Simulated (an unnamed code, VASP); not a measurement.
# TiFe in two plane-wave programs

One calculation is typed for both programs; each brings its own data sets and cutoff. How far apart do they land? The cell is a member of a volume series, scaled by 0.985 from a relaxed one, so a pressure remains.

Calculated with the unnamed code; plane waves, with VASP 6.6.1 beside it; single point at LDA and single point at PBE.

## (1) The structure

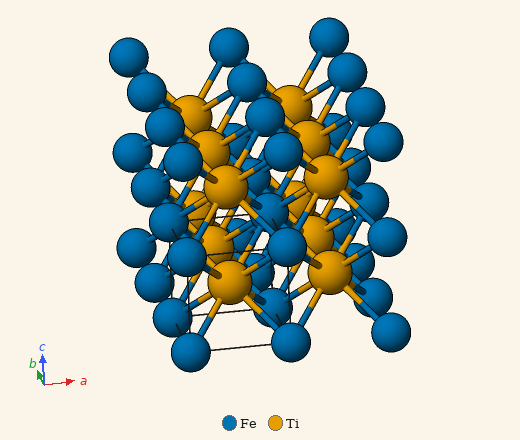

Start, viewed slightly off an axis; iron blue, titanium orange. 2×3×2 cells are drawn. Some periodic images of atoms are drawn too.

Structure file:

```cif
data_structure
_symmetry_space_group_name_H-M 'Pm-3m'
_symmetry_Int_Tables_number 221
_cell_length_a 2.8689
_cell_length_b 2.8689
_cell_length_c 2.8689
_cell_angle_alpha 90.000
_cell_angle_beta 90.000
_cell_angle_gamma 90.000
_cell_volume 23.61
loop_
_atom_site_label
_atom_site_type_symbol
_atom_site_symmetry_multiplicity
_atom_site_Wyckoff_symbol
_atom_site_fract_x
_atom_site_fract_y
_atom_site_fract_z
_atom_site_occupancy
Fe1 Fe 1 a 0.00000 0.00000 0.00000 1
Ti1 Ti 1 b 0.50000 0.50000 0.50000 1
```

## (2) VASP: single point, LDA

With cell and atoms fixed, the geometry can't cause a difference; cores, projectors, grids and the points listed under the comparison can.

Lines of VASP's logs that name or quote its potential files are left out.

The input asks for a relaxation, which ended at its first step since no free force or stress exceeded the threshold; so it serves as a single point.

INCAR

```
SYSTEM = TiFe
PREC = Accurate
ENCUT = 450
EDIFF = 1E-06
NELM = 100
ISMEAR = 1
SIGMA = 0.15
LREAL = .FALSE.
ALGO = Normal
GGA = CA
NBANDS = 20
ISPIN = 2
MAGMOM = 3 1
LASPH = .TRUE.
LMAXMIX = 4
LORBIT = 11
LWAVE = .FALSE.
LCHARG = .FALSE.
KPAR = 4
IBRION = 2
NSW = 30
ISIF = 4
EDIFFG = -0.01
```

POSCAR

```
TiFe
1.0
    2.8689049475      0.0000000000      0.0000000000
    0.0000000000      2.8689049475      0.0000000000
    0.0000000000      0.0000000000      2.8689049475
Fe Ti
1 1
Direct
    0.0000000000      0.0000000000      0.0000000000
    0.5000000000      0.5000000000      0.5000000000
```

KPOINTS

```
Automatic mesh
0
Gamma
16 16 16
0 0 0
```

Potentials, in the order of the species: Fe and Ti_sv (LDA family, release 64).

Launch:

```bash
mpirun -np 4 vasp_std
```

Numbers of over 12 decimals in the logs are rounded to 6 here.

The log of the run:

```text
[banner, memory and clock lines left out]
running    4 mpi-ranks, on    1 nodes
 distrk:  each k-point on    1 cores,    4 groups
 distr:  one band on    1 cores,    1 groups

 POSCAR found type information on POSCAR FeTi
 POSCAR found :  2 types and       2 ions
 LDA part: xc-table for (Slater(with rela. corr.)+CA(PZ))
 , standard interpolation
 POSCAR, INCAR and KPOINTS ok, starting setup
 FFT: planning ... GRIDC
 FFT: planning ... GRID_SOFT
 FFT: planning ... GRID
 WAVECAR not read
 entering main loop
       N       E                     dE             d eps       ncg     rms          rms(c)
DAV:   1     0.155073155753E+03    0.15507E+03   -0.90809E+03 14160   0.121E+03
DAV:   2    -0.647377478764E+01   -0.16155E+03   -0.15364E+03 13284   0.304E+02
DAV:   3    -0.194540607028E+02   -0.12980E+02   -0.12643E+02 20484   0.832E+01
DAV:   4    -0.199494629826E+02   -0.49540E+00   -0.49264E+00 15728   0.129E+01
DAV:   5    -0.199634537142E+02   -0.13991E-01   -0.13988E-01 15928   0.216E+00    0.208E+01
DAV:   6    -0.207746834692E+02   -0.81123E+00   -0.13965E+01 15092   0.497E+01    0.142E+01
DAV:   7    -0.200717049643E+02    0.70298E+00   -0.19099E+01 17252   0.428E+01    0.139E+01
DAV:   8    -0.189320828150E+02    0.11396E+01   -0.46166E+00 17124   0.203E+01    0.332E+00
DAV:   9    -0.189117505203E+02    0.20332E-01   -0.11263E-01 17920   0.312E+00    0.187E+00
DAV:  10    -0.189121547244E+02   -0.40420E-03   -0.51118E-02 15920   0.211E+00    0.803E-01
DAV:  11    -0.189110118675E+02    0.11429E-02   -0.71643E-03 16008   0.927E-01    0.245E-01
DAV:  12    -0.189113747608E+02   -0.36289E-03   -0.78075E-04 14788   0.230E-01    0.104E-01
DAV:  13    -0.189113464148E+02    0.28346E-04   -0.20549E-04 17488   0.105E-01    0.605E-02
DAV:  14    -0.189113281361E+02    0.18279E-04   -0.20273E-05 17872   0.353E-02    0.266E-02
DAV:  15    -0.189113244574E+02    0.36786E-05   -0.54781E-06 13932   0.200E-02    0.122E-02
DAV:  16    -0.189113246507E+02   -0.19326E-06   -0.92002E-07  8612   0.901E-03
   1 F= -.18911325E+02 E0= -.18911468E+02  d E =-.189113E+02  mag=    -0.0000
 curvature:   0.00 expect dE= 0.000E+00 dE for cont linesearch  0.000E+00
 trial: gam= 0.00000 g(F)=  0.000E+00 g(S)=  0.269E-32 ort = 0.000E+00 (trialstep = 0.100E+01)
 search vector abs. value=  0.100E-09
 reached required accuracy - stopping structural energy minimisation
```

From OUTCAR (step 2):

```text
ion  position               nearest neighbor table
   1  0.000  0.000  0.000-   2 2.48   2 2.48   2 2.48   2 2.48   2 2.48   2 2.48   2 2.48   2 2.48

  LATTYP: Found a simple cubic cell.
 ALAT       =     2.8689049475

 Subroutine GETGRP returns: Found 48 space group operations
 (whereof 48 operations were pure point group operations)

The static configuration has the point symmetry O_h .

 Found    165 irreducible k-points:

   k-points           NKPTS =    165   k-points in BZ     NKDIM =    165   number of bands    NBANDS=     20

   dimension x,y,z NGX =    20 NGY =   20 NGZ =   20
   dimension x,y,z NGXF=    40 NGYF=   40 NGZF=   40

   ENCUT  =  450.0 eV  33.07 Ry    5.75 a.u.   4.96  4.96  4.96*2*pi/ulx,y,z

   NELECT =      20.0000    total number of electrons

 k-points in reciprocal lattice and weights: Automatic mesh
   0.00000000  0.00000000  0.00000000       0.000
   0.06250000  0.00000000  0.00000000       0.001
   0.12500000  0.00000000  0.00000000       0.001
   0.18750000  0.00000000  0.00000000       0.001
   0.25000000  0.00000000  0.00000000       0.001
   0.31250000  0.00000000  0.00000000       0.001
   0.37500000  0.00000000  0.00000000       0.001
   0.43750000  0.00000000  0.00000000       0.001
   0.50000000  0.00000000  0.00000000       0.001
[...]
0.50000000  0.50000000  0.43750000       0.001
   0.50000000  0.50000000  0.50000000       0.000

 average (electrostatic) potential at core
       1 -40.4745       2 -71.2878

 E-fermi :   9.2795

 spin component 1
 k-point     1 :       0.0000    0.0000    0.0000
  band No.  band energies     occupation
    ...
      6       5.0418      1.00000
      7       5.0418      1.00000
      8       8.1780      1.00000
      9       8.1780      1.00000
     10       8.1780      1.00000
     11      10.6494     -0.00000
     12      10.6494     -0.00000
     13      12.8384      0.00000
     14      12.8384      0.00000
     15      12.8384      0.00000
    ...

 k-point     2 :       0.0625    0.0000    0.0000
  band No.  band energies     occupation
    ...
      6       5.0841      1.00000
      7       5.0931      1.00000
      8       8.1718      1.00000
      9       8.1718      1.00000
     10       8.1982      1.00000
     11      10.5934     -0.00000
     12      10.6719     -0.00000
     13      12.7019      0.00000
     14      12.7019      0.00000
     15      12.8119      0.00000
    ...

 k-point     3 :       0.1250    0.0000    0.0000
  band No.  band energies     occupation
    ...
      6       5.2096      1.00000
      7       5.2387      1.00000
      8       8.1556      1.00000
      9       8.1557      1.00000
     10       8.2569      1.00000
     11      10.4283     -0.00000
     12      10.7331     -0.00000
     13      12.3439      0.00000
     14      12.3439      0.00000
     15      12.7353      0.00000
    ...

 k-point     4 :       0.1875    0.0000    0.0000
  band No.  band energies     occupation
    ...
      6       5.4140      1.00000
      7       5.4527      1.00000
      8       8.1359      1.00000
      9       8.1359      1.00000
     10       8.3488      1.00000
     11      10.1635     -0.00000
     12      10.8120     -0.00000
     13      11.8697     -0.00000
     14      11.8697     -0.00000
     15      12.6167      0.00000
    ...

 k-point     5 :       0.2500    0.0000    0.0000
  band No.  band energies     occupation
    ...
      6       5.6892      1.00000
      7       5.6922      1.00000
      8       8.1206      1.00000
      9       8.1206      1.00000
     10       8.4639      1.00000
     11       9.8154     -0.00000
     12      10.8678     -0.00000
     13      11.3724     -0.00000
     14      11.3724     -0.00000
     15      12.4700      0.00000
    ...

 k-point     6 :       0.3125    0.0000    0.0000
  band No.  band energies     occupation
    ...
      6       5.8975      1.00000
      7       6.0206      1.00000
      8       8.1166      1.00000
      9       8.1166      1.00000
     10       8.5879      1.00000
     11       9.4095     -0.00521
     12      10.8360     -0.00000
     13      10.9178     -0.00000
     14      10.9178     -0.00000
     15      12.3143      0.00000
    ...

  Total        0.5218417      0.5218417      0.5218417     -0.0000000     -0.0000000     -0.0000000
  in kB       35.4079571     35.4079571     35.4079571     -0.0000000     -0.0000000     -0.0000000
  external PRESSURE =      35.4079571 kB  Pullay stress =       0.0000000 kB

  energy-cutoff  :      450.00
  volume of cell :       23.61
      direct lattice vectors                 reciprocal lattice vectors
     2.868904947  0.000000000  0.000000000     0.348565051  0.000000000  0.000000000
     0.000000000  2.868904947  0.000000000     0.000000000  0.348565051  0.000000000
     0.000000000  0.000000000  2.868904947     0.000000000  0.000000000  0.348565051

 POSITION                                       TOTAL-FORCE (eV/Angst)
 -----------------------------------------------------------------------------------
      0.00000      0.00000      0.00000         0.000000      0.000000      0.000000
      1.43445      1.43445      1.43445         0.000000      0.000000      0.000000
 -----------------------------------------------------------------------------------
    total drift:                                0.000000      0.000000      0.000000

  FREE ENERGIE OF THE ION-ELECTRON SYSTEM (eV)
  ---------------------------------------------------
  free  energy   TOTEN  =       -18.9113246507 eV

  energy  without entropy=      -18.9117558316  energy(sigma->0) =      -18.91146838

 reached required accuracy - stopping structural energy minimisation

 total charge
# of ion       s       p       d       tot
------------------------------------------
    1        0.551   0.540   6.478   7.569
    2        2.288   6.235   2.012  10.535
--------------------------------------------------
tot          2.839   6.775   8.490  18.105

 magnetization (x)
# of ion       s       p       d       tot
------------------------------------------
    1       -0.000  -0.000   0.000   0.000
    2       -0.000  -0.000  -0.000  -0.000
--------------------------------------------------
tot         -0.000  -0.000   0.000   0.000

[... 6 further parts left out ...]
```

## (3) the unnamed code: single point, LDA

The unnamed code runs on its default PAW (the set named soft_2) files.

The same cell, functional (in two slightly different forms), mesh and smearing now go to the unnamed code, which takes its cutoff from its data sets.

input.yaml

```yaml
crystal:
  lattice:
    - [2.86890495, 0.0, 0.0]
    - [0.0, 2.86890495, 0.0]
    - [0.0, 0.0, 2.86890495]
  atoms:
    - { symbol: Fe, position: [0.0, 0.0, 0.0], spin: 3.0 }
    - { symbol: Ti, position: [0.5, 0.5, 0.5], spin: 1.0 }
hamiltonian:
  xc: lda
  pseudopotentials: { kind: paw }
magnetization:
  spin_polarized: true
kpoints:
  mp_grid: { grid: [16, 16, 16] }
scf:
  occupations: { method: methfessel_paxton, width: 0.15 }
  n_extra_bands: 8
output:
  forces: true
  stress: true
  eigenvalues: true
  write_density: true
  write_potential: true
  elf: true
  volumetric_format: npy
```

Launch:

```bash
dft run input.yaml --threads 2 --pin off --max-ram 4608MiB --backend cpu --events-out ev --progress --plain --runs-dir out
```

The log of the run:

```text
scf.n_extra_bands = 8 over 14 filled bands (N_el = 28.0): the run solves 22 bands
Engine: dft, aarch64-unknown-linux-gnu
Pseudopotentials: kind: paw
Pseudopotential: Fe, paw, valence charge 16, recommended cutoff 420 eV (normal), Fe.paw
Pseudopotential: Ti, paw, valence charge 12, recommended cutoff 420 eV (normal), Ti.paw
Functional definition: SPW92
  exchange = slater_x
  correlation = pw_c
Crystal: 2 atoms, lattice volume = 23.613 Å³
Basis set: ecut = 420 eV, 461 PW (Γ)
Bands: 22, of which v1, the nominal top of the filled ones, is band 14 counted from 1 (13 counted from 0)
Symmetry: 48 space group operations
Space group: Pm-3m (ITA 221), of the structure as read, at distance tolerance 2.9e-5 Å
Magnetic group: BNS 221.92 (UNI 1594), of the structure as read, at distance tolerance 2.9e-5 Å
k-points: 165 of 4096
Non-local potential: Fe, projectors of the file, l = 0: 3, l = 1: 2, l = 2: 3, l = 3: 1
Non-local potential: Ti, projectors of the file, l = 0: 3, l = 1: 2, l = 2: 3, l = 3: 1
PAW form: soft (Blöchl's): semilocal exchange-correlation on the pseudo side does not see the compensation charge
PAW frozen core: Fe, regenerated for the run's functional, and the local potential with it (the file was generated under x = pbe(κ = 0.804, μ = 0.219515), c = pbe(β = 0.066725))
PAW frozen core: Ti, regenerated for the run's functional, and the local potential with it (the file was generated under x = pbe(κ = 0.804, μ = 0.219515), c = pbe(β = 0.066725))
PAW one-centre angular grid: Fe, 590 points (default); XC on 64 Gauss nodes
PAW one-centre angular grid: Ti, 590 points (default); XC on 64 Gauss nodes
Initial density: superposition of atomic densities (chi_scale 0.1, normalization cell)
Starting moments: Σ|m| = 4 μB on 2 of 2 sites
Initial wavefunctions: pseudopotential atomic-orbital guess
Functional: x = slater, c = lda
SCF iter   1: F=—  HF=-6873.299653 eV  |F-HF|=—  |Δ(HF+E_count)|=         —  Δρ=2.99e-1 (↑2.99e-1 ↓1.73e-1)  dr2=3.63e0  dr2_m=1.16e1  M=0.034 μB ∫|m|=0.133 μB  β_m=0.30  ethr=3.10e-3  ⟨swp⟩=4.6  Hψ=26508  notcnv=0
Mixer restart at iter 1: flushing history
preconditioner: auto → none  [metal: Δε(μ)=0.015 eV  Ē_g=8.142 eV  σ=0.150 eV  W_gap=0.06  n_scr=6 (ndim 8)  ℏωp=26.5 eV  f_vac=0.000  D(μ)=0.33/eV (n_scr^D=0)  sad-step TF]
SCF iter   2: F=—  HF=-6871.077142 eV  |F-HF|=—  |Δ(HF+E_count)|=    2.22e0  Δρ=1.79e-1 (↑1.79e-1 ↓1.55e-1)  dr2=8.29e-1  dr2_m=5.80e0  M=0.030 μB ∫|m|=0.106 μB  β_m=0.59  ethr=3.10e-3  ⟨swp⟩=2.4  Hψ=14076  notcnv=0  defer=740
SCF iter   3: F=—  HF=-6873.406065 eV  |F-HF|=—  |Δ(HF+E_count)|=    2.33e0  Δρ=1.61e-1 (↑1.61e-1 ↓1.11e-1)  dr2=1.48e1  dr2_m=1.80e-1  M=0.012 μB ∫|m|=0.054 μB  β_m=0.42  ethr=2.96e-3  ⟨swp⟩=3.9  Hψ=17857  notcnv=0  defer=732
SCF iter   4: F=—  HF=-6871.224663 eV  |F-HF|=—  |Δ(HF+E_count)|=    2.18e0  Δρ=1.23e-2 (↑3.07e-3 ↓1.23e-2)  dr2=2.66e-2  dr2_m=6.85e-3  M=0.004 μB ∫|m|=0.037 μB  β_m=0.47  ethr=2.96e-3  ⟨swp⟩=3.2  Hψ=17897  notcnv=0  defer=787
SCF iter   5: F=—  HF=-6871.308555 eV  |F-HF|=—  |Δ(HF+E_count)|=   8.39e-2  Δρ=7.76e-3 (↑5.65e-3 ↓7.76e-3)  dr2=3.24e-2  dr2_m=4.30e-4  M=0.002 μB ∫|m|=0.024 μB  β_m=0.73  ethr=9.51e-5  ⟨swp⟩=2.1  Hψ=13316  notcnv=0  defer=724
SCF iter   6: F=—  HF=-6871.339051 eV  |F-HF|=—  |Δ(HF+E_count)|=   3.05e-2  Δρ=1.62e-3 (↑5.52e-4 ↓1.62e-3)  dr2=9.49e-4  dr2_m=6.86e-5  M=0.000 μB ∫|m|=0.005 μB  β_m=0.79  ethr=9.51e-5  ⟨swp⟩=2.0  Hψ=11104  notcnv=0  defer=724
SCF iter   7: F=—  HF=-6871.338997 eV  |F-HF|=—  |Δ(HF+E_count)|=   5.43e-5  Δρ=3.75e-4 (↑3.75e-4 ↓1.94e-4)  dr2=4.65e-5  dr2_m=3.45e-6  M=0.000 μB ∫|m|=0.003 μB  β_m=0.87  ethr=3.39e-6  ⟨swp⟩=2.2  Hψ=9641  notcnv=0  defer=724
SCF iter   8: F=—  HF=-6871.335747 eV  |F-HF|=—  |Δ(HF+E_count)|=         —  Δρ=1.95e-4 (↑1.95e-4 ↓1.28e-4)  dr2=9.41e-6  dr2_m=6.93e-7  M=0.000 μB ∫|m|=0.002 μB  β_m=0.87  ethr=1.66e-7  ⟨swp⟩=2.0  Hψ=9162  notcnv=0  defer=724
Mixer restart at iter 8: flushing history
iteration 8: the input's own smearing fills from here on; a Gaussian of 0.15 eV has filled iterations ahead of it
SCF iter   9: F=—  HF=-6871.335784 eV  |F-HF|=—  |Δ(HF+E_count)|=   3.65e-5  S|Δr|=    0.00e0  Δρ=8.64e-4 (↑7.83e-4 ↓8.64e-4)  dr2=6.27e-4  dr2_m=3.62e-7  M=0.000 μB ∫|m|=0.002 μB  β_m=0.40  ethr=3.36e-8  ⟨swp⟩=2.0  Hψ=11282  notcnv=0  defer=724  recentre
SCF iter  10: F=—  HF=-6871.335754 eV  |F-HF|=—  |Δ(HF+E_count)|=   3.01e-5  S|Δr|=    0.00e0  Δρ=4.36e-4 (↑4.36e-4 ↓3.39e-4)  dr2=1.42e-4  dr2_m=5.13e-7  M=0.000 μB ∫|m|=0.002 μB  β_m=0.32  ethr=3.36e-8  ⟨swp⟩=2.0  Hψ=11282  notcnv=0  defer=724
SCF iter  11: F=—  HF=-6871.335745 eV  |F-HF|=—  |Δ(HF+E_count)|=   8.42e-6  S|Δr|=    0.00e0  Δρ=5.62e-5 (↑5.62e-5 ↓3.57e-5)  dr2=1.74e-7  dr2_m=3.49e-7  M=0.000 μB ∫|m|=0.002 μB  β_m=0.43  ethr=3.36e-8  ⟨swp⟩=2.0  Hψ=8341  notcnv=0  defer=724
SCF iter  12: F=—  HF=-6871.335745 eV  |F-HF|=—  |Δ(HF+E_count)|=   8.71e-8  S|Δr|=    0.00e0  Δρ=3.29e-5 (↑2.24e-5 ↓3.29e-5)  dr2=3.53e-8  dr2_m=1.44e-7  M=0.000 μB ∫|m|=0.001 μB  β_m=0.72  ethr=3.57e-10  ⟨swp⟩=11.5  Hψ=43011  notcnv=0
SCF iter  13: F=—  HF=-6871.335745 eV  |F-HF|=—  |Δ(HF+E_count)|=   6.88e-8  S|Δr|=    0.00e0  Δρ=4.46e-6 (↑4.46e-6 ↓3.33e-6)  dr2=2.97e-9  dr2_m=2.32e-9  M=0.000 μB ∫|m|=0.000 μB  β_m=0.73  ethr=1.26e-10  ⟨swp⟩=6.9  Hψ=33470  notcnv=0
SCF iter  14: F=-6871.335745 eV  HF=-6871.335745 eV  |F-HF|=9.51e-10  |Δ(HF+E_count)|=  1.40e-10  S|Δr|=    0.00e0  Δρ=1.25e-6 (↑1.25e-6 ↓1.11e-6)  dr2=1.05e-9  dr2_m=5.15e-12  M=0.000 μB ∫|m|=0.000 μB  ethr=1.06e-11  ⟨swp⟩=6.0  Hψ=29055  notcnv=0
SCF 1 converged in 14 iterations: F = -6871.335745 eV  dr2 = 1.05e-9
  greatest PAW one-centre occupation: 1.001 electrons in one spin orbital (limit 2), on the Fe atom at site 0 (counted from 0), in its partial waves of l = 1
WARN: the starting moments were not kept: the SCF closed with an absolute magnetisation of 1.1e-6 μB, where they sum to 4 μB in size (2 sites). That is at most 0.1 of that sum. Measured as dr2_m measures the in/out step, that magnetisation stands 5.5e-13 eV from none, at or under the dr2_threshold of 1.0e-7 eV: it is no larger than a step whose dr2_m would equal this threshold. The system may hold no moment; this SCF [...]
this state was not tested for a lower state beside it, because cold or Methfessel-Paxton smearing, or corrected tetrahedra, fill the levels in a way that the test cannot read (fill_not_monotonic; see scf.lower_state_search)
SCF converged after 14 iterations
Magnetization: 0.0000 μB (14.0000 up, 14.0000 down)
Absolute magnetization: 0.0000 μB (∫|ρ↑−ρ↓|, with the PAW one-centre terms)
Spin contamination: 0.0000 ħ² per cell (⟨S²⟩ above its minimum at these occupations)
Per-site moments (μB) at R_I (Å): [(-3.7075288148745955e-7, 1.024875), (2.583144648205086e-7, 1.024875)]
Free energy (F): -6871.335745 eV
Harris-Foulkes:  -6871.335745 eV  (|F-HF|=9.51e-10)
Internal energy: -6871.336426 eV  (E = F + TS)
E sigma→0 (E₀):  -6871.335915 eV
Entropy (-TS):   0.000681 eV (0.340 meV/atom)
Fermi energy:    18.947399 eV
--- Per-component energies (eV) ---
  E_band       = -295.189242
  E_kinetic    = 636.277820
  E_local      = -2776.976257  (includes V_loc(G=0)·N_el)
  E_nonlocal   = 228.980366
  E_hartree    = 1182.529603
  E_xc         = -218.086643
  E_vxc        = -278.851452  (∫ρ·V_xc dr)
  E_paw        = -2303.772712  (= ΣΔE_a)
  E_vpaw       = -469.681185  (= ΣTr[D̂ρ^β])
  E_aug_tail   = 0.000895  (compensation charges beyond the density's cutoff)
  E_ewald      = -3621.016983
  E_core_change = 0.727486  (= ΣΔE_core)
  E_smearing   = 0.000681  (= −TS)
  E_closure    = -0.000000  (closes the sum)
  Σ components = -6871.335745   (vs F -6871.335745, Δ=0.00e0)
--- Forces (eV/Å), atoms counted from 1 ---
  atom   1  Fe    -0.00000000     0.00000000     0.00000000
  atom   2  Ti     0.00000000    -0.00000000     0.00000000
  max |Σ_I F_I| component: 1.68e-29 eV/Å
--- Stress (GPa, compression-positive) ---
        4.127831      -0.000000       0.000000
       -0.000000       4.127831       0.000000
        0.000000       0.000000       4.127831
  P = ⅓ Tr σ = 4.1278 GPa (41.278 kbar)
--- Band table (eV; the first three rows and the last of 330) ---
  k-point 0 ↑: bands = [... 10 lower, 14.6965, 17.8483, 17.8483, 17.8483, 20.3350, 20.3350, 22.5319, 22.5319, ... 4 higher]
  k-point 1 ↑: bands = [... 10 lower, 14.7479, 17.8420, 17.8420, 17.8686, 20.2781, 20.3576, 22.3932, 22.3932, ... 4 higher]
  k-point 2 ↑: bands = [... 10 lower, 14.8933, 17.8256, 17.8256, 17.9279, 20.1107, 20.4190, 22.0302, 22.0302, ... 4 higher]
  k-point 164 ↓: bands = [... 10 lower, 16.6943, 16.8341, 16.8341, 16.8341, 19.0282, 19.0282, 22.8424, 22.8424, ... 4 higher]
```

Elapsed: 19 s, on 2 threads of Arm Neoverse N1, shared host; peak memory 0.44 GiB; 35 s of CPU time.

Reading the cycles: dr2 is the Hartree energy of the density residual (eV), the measure of convergence; HF is the Harris–Foulkes estimate of the energy, which meets the free energy F at convergence.

The run ends at a pressure of 4.13 GPa.

## (4) Side by side

Known differences besides the PAW data sets themselves: the two LDA forms differ slightly; the data sets hold 28 valence electrons in the unnamed code (default PAW (the set named soft_2) files) and 20 in VASP; the cutoff is 420 eV in the unnamed code and 450 eV in VASP; the unnamed code makes its cores anew for this functional, VASP keeps those of its LDA data sets. Total energies have different zeros and are not compared.

The two programs side by side:

```tsv
quantity	unnamed code	VASP	difference
pressure (GPa)	4.13	3.54	+0.59
```

The unnamed code's pressure holds a Pulay correction of 0.15 GPa; VASP's holds none.

(Continued in part 2 of 2.)

[Lines on the potential files, build, host, timing and source positions are cut from VASP's logs without a mark.]

[Logs are printed without paths, hosts, clocks, repeated set-up lines and the standing remarks that a program may print on its own settings, such as how far it seeks lower states.]

[Hosts, paths, dates, database ids (printed as entryN), source tags and the programs' standing remarks are cut or masked in the printed files.]
